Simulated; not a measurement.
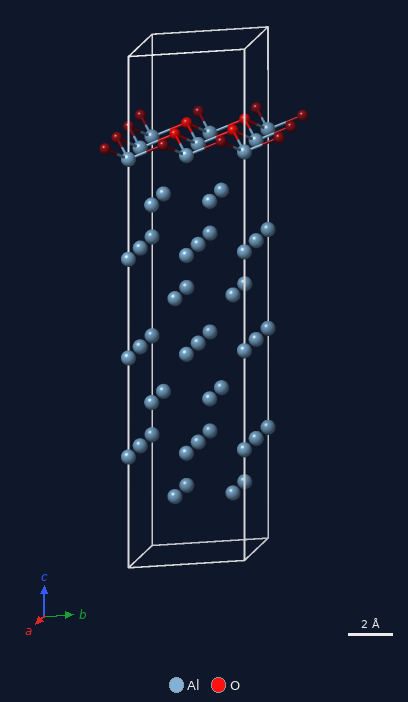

**Figure 1.** The input geometry (ball-and-stick view of the 2 × 2 repeat of the cell, with the vacuum cut short, seen slightly off an axis; neighbours outside the cell are drawn fainter). An atom can appear more than once, as a periodic image.

# Al8O: single-point calculation

The run: single-point calculation of Al8O (slab, 9 atoms in the cell). Method and program: DFT, PBEsol, plane waves, PAW, no spin polarisation.

The structure derives from a Materials Project entry.

## Input
```yaml
crystal:
  lattice:
    - [2.8362844922, 0.0, 0.0]
    - [-1.4181422461, 2.4562944226, 0.0]
    - [0.0, 0.0, 35.3137615421]
  atoms:
    - { symbol: Al, position: [0.3333333333, 0.6666666667, 0.2406993656] }
    - { symbol: Al, position: [0.0, 0.0, 0.3066945262] }
    - { symbol: Al, position: [0.6666666667, 0.3333333333, 0.3726896867] }
    - { symbol: Al, position: [0.0, 0.0, 0.4386848473] }
    - { symbol: Al, position: [0.3333333333, 0.6666666667, 0.5046739778] }
    - { symbol: Al, position: [0.0, 0.0, 0.5704352628] }
    - { symbol: Al, position: [0.6666666667, 0.3333333333, 0.6360454966] }
    - { symbol: Al, position: [0.0, 0.0, 0.7036810389] }
    - { symbol: O, position: [0.3333333333, 0.6666666667, 0.7242813973] }
basis:
  ecutwfc: 420
kpoints:
  mp_grid: { grid: [12, 12, 1] }
hamiltonian:
  xc: pbesol
scf:
  occupations: { method: gaussian, width: 0.1 }
  n_extra_bands: 32
output:
  forces: true
  eigenvalues: true
efield:
  axis: 3
  dipole_correction: true
  ramp_width: 0.04
```

Machine: 2 threads of Intel Xeon @ 2.70GHz, 189 GiB of memory available, shared host.

Launched with:
```bash
dft run input.yaml --threads 2 --pin off --max-ram 5120MiB --backend cpu --events-out ev --progress --plain --runs-dir out
```

## What the program printed
```
scf.n_extra_bands = 32 over 15 filled bands (N_el = 30.0): the run solves 47 bands
Engine: dft, x86_64-unknown-linux-gnu
Pseudopotentials: kind: paw
Pseudopotential: Al, paw, valence charge 3, recommended cutoff 420 eV (normal), Al.paw
Pseudopotential: O, paw, valence charge 6, recommended cutoff 420 eV (normal), O.paw
Functional definition: PBEsol
  exchange = pbesol_x
  correlation = pbesol_c
Crystal: 9 atoms, lattice volume = 246.022 Å³
Basis set: ecut = 420 eV, 4871 PW (Γ), exchange–correlation on 40×40×480 points (8 copies of the dense FFT grid, shifted against one another)
Bands: 47, of which v1, the nominal top of the filled ones, is band 15 counted from 1 (14 counted from 0)
Symmetry: 6 space group operations
Space group: P3m1 (ITA 156), of the structure as read, at distance tolerance 6.3e-5 Å
k-points: 19 of 144 (time reversal used)
Non-local potential: Al, projectors of the file, l = 0: 2, l = 1: 2, l = 2: 1
Non-local potential: O, projectors of the file, l = 0: 2, l = 1: 2, l = 2: 1
PAW form: soft (Blöchl's): semilocal exchange-correlation on the pseudo side does not see the compensation charge
PAW frozen core: Al, regenerated for the run's functional, and the local potential with it (the file was generated under x = pbe(κ = 0.804, μ = 0.2195149727645171), c = pbe(β = 0.06672455060314922))
PAW frozen core: O, regenerated for the run's functional, and the local potential with it (the file was generated under x = pbe(κ = 0.804, μ = 0.2195149727645171), c = pbe(β = 0.06672455060314922))
PAW one-centre angular grid: Al, 110 points (default); XC on 64 Gauss nodes
PAW one-centre angular grid: O, 110 points (default); XC on 64 Gauss nodes
Initial density: superposition of atomic densities (neutral atoms: chi_scale 0, normalization atom), corrected by the library's trained network
Initial wavefunctions: pseudopotential atomic-orbital guess
Functional: x = pbesol(κ = 0.804, μ = 0.12345679012345678), c = pbesol(β = 0.046)
SCF iter   1: F=—  HF=-4758.580720 eV  |F-HF|=—  |Δ(HF+E_count)|=         —  Δρ=5.29e-3  dr2=4.52e-1  ethr=1.77e-3  p=-0.040 e·Å  D=-2.93e-2 V/Å  ΔV_dip=1.04 eV  dr2_dipole=1.17e-1  V_vac-E_F(+/−)=5.16/4.13 eV  ⟨swp⟩=7.5  Hψ=5452  notcnv=0  defer=320
efield: sawtooth ramp at fractional position 0.9625 (placed from the atoms, in the widest stretch of the axis that holds none; the zero of the levels goes with the place), width 0.0400; the density the first Hamiltonian is built on has a dipole p = -0.040 e·Å; the dipole correction subtracts the counter field D = -2.93e-2 V/Å, which shifts the + side's vacuum level by +1.04 eV against the − side's; the planar-averaged density in the ramp window peaks in size at 6.5e-6 e/Å³
preconditioner: auto → LDOS  [metal: Δε(μ)=0.089 eV  Ē_g=11.753 eV  σ=0.100 eV  W_gap=0.44  n_scr=20 (ndim 8)  ℏωp=12.5 eV  f_vac=0.408  D(μ)=3.35/eV (n_scr^D=16)  β→1.0]
SCF iter   2: F=—  HF=-4758.571197 eV  |F-HF|=—  |Δ(HF+E_count)|=   9.52e-3  Δρ=4.02e-3  dr2=4.21e-2  ethr=1.51e-3  p=-0.040 e·Å  D=-2.94e-2 V/Å  ΔV_dip=1.04 eV  dr2_dipole=3.29e-3  V_vac-E_F(+/−)=5.21/4.17 eV  ⟨swp⟩=1.8  Hψ=1180  notcnv=0  defer=390
SCF iter   3: F=—  HF=-4758.562713 eV  |F-HF|=—  |Δ(HF+E_count)|=   8.48e-3  Δρ=9.85e-4  dr2=3.45e-3  ethr=1.40e-4  p=-0.032 e·Å  D=-2.38e-2 V/Å  ΔV_dip=0.84 eV  dr2_dipole=5.64e-5  V_vac-E_F(+/−)=5.01/4.17 eV  ⟨swp⟩=2.6  Hψ=752  notcnv=0  defer=426
SCF iter   4: F=—  HF=-4758.562181 eV  |F-HF|=—  |Δ(HF+E_count)|=   5.32e-4  Δρ=1.24e-4  dr2=1.69e-4  ethr=1.15e-5  p=-0.035 e·Å  D=-2.54e-2 V/Å  ΔV_dip=0.90 eV  dr2_dipole=4.07e-10  V_vac-E_F(+/−)=5.08/4.18 eV  ⟨swp⟩=2.3  Hψ=630  notcnv=0  defer=426
SCF iter   5: F=—  HF=-4758.562176 eV  |F-HF|=—  |Δ(HF+E_count)|=   4.26e-6  Δρ=3.61e-5  dr2=1.93e-5  ethr=5.62e-7  p=-0.034 e·Å  D=-2.51e-2 V/Å  ΔV_dip=0.89 eV  dr2_dipole=1.16e-5  V_vac-E_F(+/−)=5.07/4.18 eV  ⟨swp⟩=2.2  Hψ=697  notcnv=0  defer=426
SCF iter   6: F=—  HF=-4758.562198 eV  |F-HF|=—  |Δ(HF+E_count)|=   2.14e-5  Δρ=1.41e-5  dr2=1.41e-6  ethr=6.43e-8  p=-0.034 e·Å  D=-2.52e-2 V/Å  ΔV_dip=0.89 eV  dr2_dipole=4.29e-7  V_vac-E_F(+/−)=5.07/4.18 eV  ⟨swp⟩=1.2  Hψ=761  notcnv=0  defer=411
SCF iter   7: F=-4758.562198 eV  HF=-4758.562198 eV  |F-HF|=6.72e-8  |Δ(HF+E_count)|=   2.14e-7  Δρ=2.78e-6  dr2=9.41e-8  ethr=3.33e-10  p=-0.034 e·Å  D=-2.52e-2 V/Å  ΔV_dip=0.89 eV  dr2_dipole=3.57e-8  V_vac-E_F(+/−)=5.07/4.18 eV  ⟨swp⟩=21.9  Hψ=8731  notcnv=0
SCF 1 converged in 7 iterations: F = -4758.562198 eV  dr2 = 9.41e-8
  greatest PAW one-centre occupation: 0.866 electrons in one spin orbital (limit 2), on the O atom at site 8 (counted from 0), in its partial waves of l = 0
SCF converged after 7 iterations
Free energy (F): -4758.562198 eV
Harris-Foulkes:  -4758.562198 eV  (|F-HF|=6.72e-8)
Internal energy: -4758.546307 eV  (E = F + TS)
E sigma→0 (E₀):  -4758.554253 eV
Entropy (-TS):   -0.015891 eV (-1.766 meV/atom)
Fermi energy:    2.400037 eV
Dipole field:    D = -0.025408 V/Å  (p = -0.034545 e·Å, saw-weighted, corrected)
Work function:   Φ+ = 5.0761 eV   Φ− = 4.1788 eV
Levels:          The Fermi level and band energies are counted from a zero that moves with the ramp; work functions are not
--- Per-component energies (eV) ---
  E_band       = -100.046286
  E_kinetic    = 363.518904
  E_local      = -12747.691103  (includes V_loc(G=0)·N_el)
  E_nonlocal   = 131.698651
  E_hartree    = 6272.546615
  E_xc         = -389.141236
  E_vxc        = -328.060979  (∫ρ·V_xc dr)
  E_paw        = -3791.005214  (= ΣΔE_a)
  E_vpaw       = -65.647194  (= ΣTr[D̂ρ^β])
  E_aug_tail   = 0.002466  (compensation charges beyond the density's cutoff)
  E_efield     = 0.000439  (sawtooth field / dipole correction)
  E_vefield    = 1.070203  (∫n·V_field dr)
  E_ewald      = 5401.335770
  E_core_change = 0.188400  (= ΣΔE_core)
  E_smearing   = -0.015891  (= −TS)
  E_closure    = -0.000000  (closes the sum)
  Σ components = -4758.562198   (vs F -4758.562198, Δ=0.00e0)
--- Forces (eV/Å), atoms counted from 1 ---
  atom   1  Al     0.00000000     0.00000000    -0.03688337
  atom   2  Al     0.00000000    -0.00000000     0.03102773
  atom   3  Al     0.00000000    -0.00000000     0.02906125
  atom   4  Al    -0.00000000     0.00000000    -0.02334973
  atom   5  Al     0.00000000     0.00000000     0.00150768
  atom   6  Al     0.00000000     0.00000000    -0.00120957
  atom   7  Al     0.00000000    -0.00000000     0.00485067
  atom   8  Al    -0.00000000    -0.00000000     0.00761787
  atom   9  O     -0.00000000     0.00000000    -0.01267040
  max |Σ_I F_I| component: 4.79e-5 eV/Å
--- Band table (eV; the first three rows and the last of 19) ---
  k-point 0: bands = ["-18.8335", "-8.6857", "-8.3592", "-7.8234", "-7.0989", "-6.2161", "-5.2146", "-4.0997", "-2.8389", "-2.2500", "-2.2500", "-1.6059", "-0.0136", "1.6672", "3.4088", "5.0498", "6.2154", "6.8753", "7.2127", "7.9120", "8.1806", "9.2383", "9.6135", "10.8898", "11.3978", "12.8067", "13.3308", "13.3308", "13.4235", "13.4811", "13.4811", "13.5355", "13.5355", "13.7574", "13.7574", "13.8814", "13.8814", "14.1829", "14.1829", "14.3948", "14.3948", "14.6502", "14.6502", "15.1261", "15.2556", "15.3420", "15.3420"]
  k-point 1: bands = ["-18.7662", "-8.5159", "-8.1905", "-7.6567", "-6.9357", "-6.0589", "-5.0648", "-3.9541", "-2.7224", "-2.5921", "-2.3059", "-1.4495", "0.1501", "1.8355", "3.5834", "5.2362", "6.4053", "7.0452", "7.3681", "8.0890", "8.3310", "9.4089", "9.7193", "10.7135", "10.9111", "11.1322", "11.3666", "11.6345", "11.8621", "12.0059", "12.1296", "12.5640", "12.6432", "12.9248", "13.1378", "13.2222", "13.3868", "13.6323", "13.7566", "13.8198", "14.4075", "14.5621", "14.5996", "14.8188", "15.2612", "15.2885", "15.3554"]
  k-point 2: bands = ["-18.5765", "-8.0081", "-7.6861", "-7.1597", "-6.4520", "-5.5981", "-4.6325", "-3.5521", "-3.4142", "-2.4545", "-2.2625", "-1.0200", "0.6052", "2.2976", "4.0486", "5.7020", "6.9170", "7.3847", "7.7034", "7.7726", "7.9416", "8.3754", "8.6146", "8.8469", "9.0770", "9.7592", "9.9462", "10.2576", "10.5677", "10.7285", "10.8447", "11.3021", "11.4107", "11.6016", "11.7639", "11.9266", "12.2198", "12.6787", "12.7062", "13.0935", "13.2136", "13.3991", "13.6169", "13.7538", "14.1491", "14.6467", "14.7766"]
  k-point 18: bands = ["-17.5284", "-5.3631", "-5.1619", "-2.5658", "-0.8562", "-0.7310", "-0.7199", "-0.5501", "-0.4198", "-0.4157", "-0.1119", "0.0474", "0.0688", "0.3830", "1.1411", "1.2058", "1.7755", "1.8200", "2.0048", "2.3650", "2.9978", "3.6200", "4.1187", "4.3410", "4.6679", "5.6802", "5.6930", "5.9907", "7.1929", "7.5651", "7.5821", "8.9816", "9.1952", "9.3340", "10.5277", "10.9741", "11.4022", "12.1012", "12.2144", "12.8760", "13.4414", "13.4603", "14.2546", "14.4643", "14.6596", "15.1442", "15.2032"]
```

## Summary

- outcome: converged
- electrons treated: 30
- free energy: −4758.5622 eV
- Fermi energy: 2.400 eV
- gap on the k-point mesh: none (metallic)
- largest force (length of the vector): 0.037 eV/Å
- wall time: 9.4 s (CPU time 18 s)
- peak memory: 0.56 GiB

## Remarks

Settings chosen away from the usual ones: scf.n_extra_bands set to 32.
